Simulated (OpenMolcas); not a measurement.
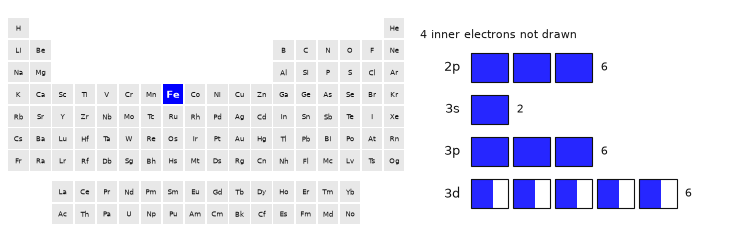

Left, the place of iron in the periodic table; right, the outer shells of the leading configuration of the lowest level: a box for each of the 2l + 1 orbitals, shaded by the share of the shell that is filled, with the electron count at the right.

**Multiconfigurational calculation for Fe²⁺ (part 1 of 2)**

System: Fe²⁺, among 6 point charges of −2 e at 1.86 Å, trigonal antiprism (D3d), axial distortion 0.86, whose field is part of the energies.
Method: state-averaged CASSCF, active space 6 electrons in the shell 3d, basis ANO-RCC-VDZP, DKH2 scalar Hamiltonian, spin-orbit coupling by RASSI with atomic mean-field integrals (OpenMolcas).

**Results in brief**

| quantity | value |
| --- | --- |
| outcome | converged |
| energy of the lowest spin-free term | −1277.40229 hartree |
| energy of the lowest spin-orbit level | −1277.40402 hartree |
| largest spread among components of a term | 0.0 cm⁻¹ |
| hardware | 1 thread of Arm Neoverse V1, 24 GiB of memory available, shared host |
| wall time | 23 s |

**Remarks**

Without dynamic correlation the splittings between terms come out too large, often by 20 to 50 %. Limits: point charges lack covalency, field too small at true ligand charges; small active space favours high spin, ground spin may be wrong.

**The input**
```
&GATEWAY
Coord
1

Fe 0.0 0.0 0.0
Basis=ANO-RCC-VDZP
Group=XYZ
NoMove
AngMom=0.0 0.0 0.0
AMFI
XField
3 Angstrom 0
0.000000 1.361925 1.266792 -2.000000
1.179461 -0.680962 1.266792 -2.000000
1.179461 0.680962 -1.266792 -2.000000
&SEWARD
&RASSCF
FileOrb=start.orb
Symmetry=1
Spin=5
nActEl=6 0 0
Inactive=3 6
Ras2=5 0
CIRoot=5 5 1
SDav=5
CIMx=300
Iter=120 100
PrWF=0.3
OrbListing=Nothing
MaxOrb=0
SupSym
1
10 4 5 6 7 8 11 12 13 14 15
0
>>> COPY $Project.JobIph JOB001
&RASSCF
FileOrb=start.orb
Symmetry=1
Spin=3
nActEl=6 0 0
Inactive=3 6
Ras2=5 0
CIRoot=45 45 1
SDav=45
CIMx=300
Iter=120 100
PrWF=0.3
OrbListing=Nothing
MaxOrb=0
SupSym
1
10 4 5 6 7 8 11 12 13 14 15
0
>>> COPY $Project.JobIph JOB002
&RASSCF
FileOrb=start.orb
Symmetry=1
Spin=1
nActEl=6 0 0
Inactive=3 6
Ras2=5 0
CIRoot=50 50 1
SDav=50
CIMx=300
Iter=120 100
PrWF=0.3
OrbListing=Nothing
MaxOrb=0
SupSym
1
10 4 5 6 7 8 11 12 13 14 15
0
>>> COPY $Project.JobIph JOB003
&RASSI
NrOfJobIphs=3 5 45 50
1 2 3 4 5
1 2 3 4 5 6 7 8 9 10 11 12 13 14 15 16 17 18 19 20 21 22 23 24 25 26 27
28 29 30 31 32 33 34 35 36 37 38 39 40 41 42 43 44 45
1 2 3 4 5 6 7 8 9 10 11 12 13 14 15 16 17 18 19 20 21 22 23 24 25 26 27
28 29 30 31 32 33 34 35 36 37 38 39 40 41 42 43 44 45 46 47 48 49 50
IphNames
JOB001
JOB002
JOB003
EJob
SpinOrbit
DIPRint=1.0
SOCoupling=1000.0
Subsets=2
Property=9
'ANGMOM' 1 'ANGMOM' 2 'ANGMOM' 3 'MLTPL  1' 1 'MLTPL  1' 2 'MLTPL  1' 3
'AMFI' 1 'AMFI' 2 'AMFI' 3
SOProperty=3
'ANGMOM' 1 'ANGMOM' 2 'ANGMOM' 3
```

The file start.orb holds starting orbitals from an earlier step. A driver script formed the levels outside the program, from RASSI's spin-orbit matrix and the active-space energies, averaged over the components of each term or state.

Command:
```bash
OMP_NUM_THREADS=1 MOLCAS_MEM=1689 MOLCAS_PROJECT=a pymolcas a.inp > a.log  # once for each step of the input, in one work folder
```

**The program's output (extracts)**
```
--- SEWARD ---
Basis set label: FE.ANO-RCC...5S4P2D1F.

      Electronic valence basis set:
      ------------------
      Associated Effective Charge  26.000000 au
      Associated Actual Charge     26.000000 au
      Nuclear Model: Point charge

      Shell  nPrim  nBasis  Cartesian Spherical Contaminant
         s      21       5        X
         p      15       4        X
         d      10       2                 X
         f       6       1                 X
                  Relativistic Douglas-Kroll-Hess integrals:
                    - DKH order of Hamiltonian: 2
                    - DKH order of Properties : 0
                  Atomic mean-field integrals
--- RASSCF ---
Wave function specifications:
      -----------------------------

      Number of closed shell electrons          18
      Number of electrons in active shells       6
      Max number of holes in RAS1 space          0
      Max nr of electrons in RAS3 space          0
      Number of inactive orbitals                9
      Number of active orbitals                  5
      Number of secondary orbitals              20
      Spin quantum number                      2.0
      State symmetry                             1
Orbital specifications:
      -----------------------

      Symmetry species                           1   2
                                                ag  au
      Frozen orbitals                            0   0
      Inactive orbitals                          3   6
      Active orbitals                            5   0
      RAS1 orbitals                              0   0
      RAS2 orbitals                              5   0
      RAS3 orbitals                              0   0
      Secondary orbitals                         7  13
      Deleted orbitals                           0   0
      Number of basis functions                 15  19
      Number of CSFs                             5
      Number of root(s) required                 5
      Iter CI   SX   CI       RASSCF       Energy    max ROT     max BLB   max BLB  Level Ln srch  Step   QN
          iter iter root      energy       change     param      element    value   shift minimum  type update
 Nr of preliminary CI iterations:   1
      Total energies have been shifted. Add                -1000.00 au
        1   1    6    0  -277.32452808    0.00E+00   1.02E-01*   7  14 1  1.74E-01*  0.00   0.00    SX    NO
        2   1    7    0  -277.34471734   -2.02E-02* -7.94E-02    5  11 2  1.66E-01*  0.00   0.00    SX    NO
        3   1    6    0  -277.34550748   -7.90E-04*  6.85E-02    6  12 2 -1.49E-01*  0.00   0.00    SX    NO
        4   1    7    0  -277.34982297   -4.32E-03*  6.61E-02    5  11 2  1.40E-01*  0.00   0.00    SX    NO
        5   1    6    0  -277.34970088    1.22E-04*  2.10E-02    5  11 2 -1.34E-01*  0.00   0.50    LS   YES
        6   1    6    0  -277.36500658   -1.53E-02* -1.14E-02    6  12 2 -4.62E-02*  0.00   1.57    LS   YES
        7   1    5    0  -277.36730087   -2.29E-03*  1.05E-03    7  14 1  2.38E-03*  0.00   1.05    QN   YES
        8   1    5    0  -277.36731334   -1.25E-05* -7.97E-05    5  11 2  5.82E-04*  0.00   1.07    QN   YES
        9   1    4    0  -277.36731353   -1.83E-07* -5.17E-06    5  11 2  4.32E-05   0.00   1.07    QN   YES
       10   1    3    0  -277.36731353   -1.18E-09  -7.96E-07    7  14 1 -1.30E-06   0.00   1.03    QN   YES
      Convergence after 10 iterations
       11   1    3    0  -277.36731353   -5.23E-12  -7.96E-07    6  12 2 -3.10E-07   0.00   1.03    QN   YES
      Natural orbitals and occupation numbers for root  1
      sym 1:   2.000000   1.000000   1.000000   1.000000   1.000000
      Natural orbitals and occupation numbers for root  2
      sym 1:   1.000000   1.000000   1.000000   1.000000   2.000000
      Natural orbitals and occupation numbers for root  3
      sym 1:   1.000000   1.000000   2.000000   1.000000   1.000000
::    RASSCF root number  1 Total energy:  -1277.40229290
::    RASSCF root number  2 Total energy:  -1277.40229288
::    RASSCF root number  3 Total energy:  -1277.35738630
::    RASSCF root number  4 Total energy:  -1277.33729781
::    RASSCF root number  5 Total energy:  -1277.33729775
--- RASSCF ---
Wave function specifications:
      -----------------------------

      Number of closed shell electrons          18
      Number of electrons in active shells       6
      Max number of holes in RAS1 space          0
      Max nr of electrons in RAS3 space          0
      Number of inactive orbitals                9
      Number of active orbitals                  5
      Number of secondary orbitals              20
      Spin quantum number                      1.0
      State symmetry                             1
Orbital specifications:
      -----------------------

      Symmetry species                           1   2
                                                ag  au
      Frozen orbitals                            0   0
      Inactive orbitals                          3   6
      Active orbitals                            5   0
      RAS1 orbitals                              0   0
      RAS2 orbitals                              5   0
      RAS3 orbitals                              0   0
      Secondary orbitals                         7  13
      Deleted orbitals                           0   0
      Number of basis functions                 15  19
      Number of CSFs                            45
      Number of root(s) required                45
      Iter CI   SX   CI       RASSCF       Energy    max ROT     max BLB   max BLB  Level Ln srch  Step   QN
          iter iter root      energy       change     param      element    value   shift minimum  type update
 Nr of preliminary CI iterations:   1
      Total energies have been shifted. Add                -1000.00 au
        1   1    6    0  -277.21368471    0.00E+00  -1.32E-02    7  14 1 -2.04E-02*  0.00   0.00    SX    NO
        2   1    6    0  -277.21399966   -3.15E-04* -9.20E-03    4  11 2 -2.66E-02*  0.00   0.00    SX    NO
        3   1    6    0  -277.21401384   -1.42E-05* -9.83E-03    4  11 2  2.26E-02*  0.00   0.00    SX    NO
        4   1    6    0  -277.21400289    1.10E-05*  9.76E-03    4  11 2 -2.33E-02*  0.00   0.00    SX    NO
        5   1    6    0  -277.21400900   -6.10E-06*  9.34E-03    4  11 2  2.32E-02*  0.00   0.50    SX   YES
        6   1    6    0  -277.21409261   -8.36E-05* -4.36E-03    4  11 2 -2.12E-02*  0.00   0.52    LS   YES
        7   1    5    0  -277.21452862   -4.36E-04* -1.04E-04    5  10 2 -3.94E-04*  0.00   1.02    QN   YES
        8   1    3    0  -277.21452883   -2.12E-07* -1.15E-06    5  10 2  1.38E-05   0.00   0.99    QN   YES
        9   1    3    0  -277.21452883   -8.14E-11  -3.50E-07    4  11 2  1.73E-06   0.00   1.14    QN   YES
      Convergence after  9 iterations
       10   1    3    0  -277.21452883   -2.05E-12  -3.50E-07    6  12 2 -4.12E-08   0.00   1.14    QN   YES
      Natural orbitals and occupation numbers for root  1
      sym 1:   0.865531   1.181876   1.760343   0.280899   1.911352
      Natural orbitals and occupation numbers for root  2
      sym 1:   0.278065   1.896012   1.776453   0.868502   1.180968
      Natural orbitals and occupation numbers for root  3
      sym 1:   0.746447   1.441590   1.532758   0.746446   1.532758
::    RASSCF root number  1 Total energy:  -1277.31313889
::    RASSCF root number  2 Total energy:  -1277.31313888
::    RASSCF root number  3 Total energy:  -1277.30279943
::    RASSCF root number  4 Total energy:  -1277.29674197
::    RASSCF root number  5 Total energy:  -1277.29503512
::    RASSCF root number  6 Total energy:  -1277.29503511
::    RASSCF root number  7 Total energy:  -1277.29440143
::    RASSCF root number  8 Total energy:  -1277.28400677
::    RASSCF root number  9 Total energy:  -1277.28400675
::    RASSCF root number 10 Total energy:  -1277.27849264
::    RASSCF root number 11 Total energy:  -1277.27849263
::    RASSCF root number 12 Total energy:  -1277.27592359
::    RASSCF root number 13 Total energy:  -1277.26444726
::    RASSCF root number 14 Total energy:  -1277.26444724
::    RASSCF root number 15 Total energy:  -1277.26344299
::    RASSCF root number 16 Total energy:  -1277.25568381
::    RASSCF root number 17 Total energy:  -1277.25568380
::    RASSCF root number 18 Total energy:  -1277.25471504
::    RASSCF root number 19 Total energy:  -1277.24628559
::    RASSCF root number 20 Total energy:  -1277.24581937
::    RASSCF root number 21 Total energy:  -1277.24581936
::    RASSCF root number 22 Total energy:  -1277.24279873
::    RASSCF root number 23 Total energy:  -1277.24279870
::    RASSCF root number 24 Total energy:  -1277.23461309
::    RASSCF root number 25 Total energy:  -1277.23461305
::    RASSCF root number 26 Total energy:  -1277.22470444
::    RASSCF root number 27 Total energy:  -1277.21782017
::    RASSCF root number 28 Total energy:  -1277.21621766
::    RASSCF root number 29 Total energy:  -1277.21621765
::    RASSCF root number 30 Total energy:  -1277.21316864
--- RASSCF ---
Wave function specifications:
      -----------------------------

      Number of closed shell electrons          18
      Number of electrons in active shells       6
      Max number of holes in RAS1 space          0
      Max nr of electrons in RAS3 space          0
      Number of inactive orbitals                9
      Number of active orbitals                  5
      Number of secondary orbitals              20
      Spin quantum number                      0.0
      State symmetry                             1
Orbital specifications:
      -----------------------

      Symmetry species                           1   2
                                                ag  au
      Frozen orbitals                            0   0
      Inactive orbitals                          3   6
      Active orbitals                            5   0
      RAS1 orbitals                              0   0
      RAS2 orbitals                              5   0
      RAS3 orbitals                              0   0
      Secondary orbitals                         7  13
      Deleted orbitals                           0   0
      Number of basis functions                 15  19
      Number of CSFs                            50
      Number of root(s) required                50
      Iter CI   SX   CI       RASSCF       Energy    max ROT     max BLB   max BLB  Level Ln srch  Step   QN
          iter iter root      energy       change     param      element    value   shift minimum  type update
 Nr of preliminary CI iterations:   1
      Total energies have been shifted. Add                -1000.00 au
        1   1    5    0  -277.13855637    0.00E+00   6.41E-03    7  14 1 -1.01E-02*  0.00   0.00    SX    NO
        2   1    6    0  -277.13863354   -7.72E-05*  5.06E-03    5  10 2 -1.32E-02*  0.00   0.00    SX    NO
        3   1    6    0  -277.13863443   -8.95E-07* -5.26E-03    5  10 2  1.13E-02*  0.00   0.00    SX    NO
        4   1    6    0  -277.13863120    3.23E-06* -5.28E-03    4  11 2 -1.17E-02*  0.00   0.00    SX    NO
        5   1    6    0  -277.13863001    1.20E-06*  3.67E-03    4  11 2  1.18E-02*  0.00   0.50    SX   YES
        6   1    6    0  -277.13874480   -1.15E-04* -1.01E-03    4  11 2 -4.50E-03*  0.00   0.72    QN   YES
        7   1    4    0  -277.13876465   -1.98E-05* -1.07E-05    6  12 2 -3.33E-05   0.00   1.01    QN   YES
        8   1    2    0  -277.13876465   -1.73E-09   1.84E-07    5  10 2  1.33E-06   0.00   1.00    QN   YES
      Convergence after  8 iterations
        9   1    2    0  -277.13876465   -2.27E-13   1.84E-07    6  12 2  1.93E-07   0.00   1.00    QN   YES
      Natural orbitals and occupation numbers for root  1
      sym 1:   0.120580   1.912872   1.922984   0.120580   1.922984
      Natural orbitals and occupation numbers for root  2
      sym 1:   0.842874   1.165721   1.757991   0.287300   1.946114
      Natural orbitals and occupation numbers for root  3
      sym 1:   0.287278   1.937939   1.768758   0.843224   1.162801
::    RASSCF root number  1 Total energy:  -1277.28473692
::    RASSCF root number  2 Total energy:  -1277.26821496
::    RASSCF root number  3 Total energy:  -1277.26821494
::    RASSCF root number  4 Total energy:  -1277.25402245
::    RASSCF root number  5 Total energy:  -1277.24660018
::    RASSCF root number  6 Total energy:  -1277.24660017
::    RASSCF root number  7 Total energy:  -1277.24298602
::    RASSCF root number  8 Total energy:  -1277.23282055
::    RASSCF root number  9 Total energy:  -1277.23282053
::    RASSCF root number 10 Total energy:  -1277.23088728
::    RASSCF root number 11 Total energy:  -1277.21908602
::    RASSCF root number 12 Total energy:  -1277.21908598
::    RASSCF root number 13 Total energy:  -1277.21000158
::    RASSCF root number 14 Total energy:  -1277.21000157
::    RASSCF root number 15 Total energy:  -1277.20996473
::    RASSCF root number 16 Total energy:  -1277.20670523
::    RASSCF root number 17 Total energy:  -1277.19908795
::    RASSCF root number 18 Total energy:  -1277.19788268
::    RASSCF root number 19 Total energy:  -1277.19284188
::    RASSCF root number 20 Total energy:  -1277.19284187
::    RASSCF root number 21 Total energy:  -1277.18876941
::    RASSCF root number 22 Total energy:  -1277.18876940
::    RASSCF root number 23 Total energy:  -1277.17765345
::    RASSCF root number 24 Total energy:  -1277.17765343
::    RASSCF root number 25 Total energy:  -1277.17633523
::    RASSCF root number 26 Total energy:  -1277.16688563
::    RASSCF root number 27 Total energy:  -1277.16647899
::    RASSCF root number 28 Total energy:  -1277.16634905
::    RASSCF root number 29 Total energy:  -1277.16634905
::    RASSCF root number 30 Total energy:  -1277.14892831
```

(Continued in part 2.)
